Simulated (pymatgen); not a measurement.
# What a change of the lattice constants does to the lines of BaMgF₄

BaMgF₄ (space group Cmcm, No. 63); a = 4.162 Å, b = 14.204 Å and c = 5.766 Å (computed by DFT). Kinematic patterns for Co Kα radiation (1.7903 Å), computed for this cell and for copies with all axes scaled by +0.5 % and +1.0 %.

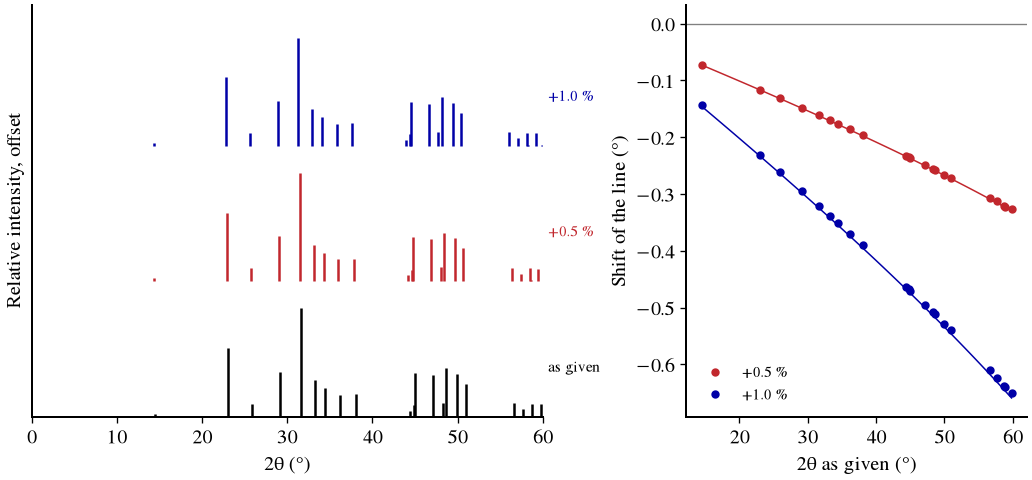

When every axis grows by 1.0 %, (020) at 14.48° moves by −0.14° and (240) at 59.81° by −0.65°. Differentiating Bragg's law gives Δ(2θ) = −2 tan θ · Δd/d (the curves on the right), so the same strain shifts lines at high angles most. That's why lattice constants are best taken from them. The run says nothing on whether this crystal structure is the stable one.

Run times and hardware (pymatgen, X-ray powder pattern, BaMgF4): 3 runs, 1.3 to 1.4 s each, on 1 thread of Arm Neoverse V1, shared host.
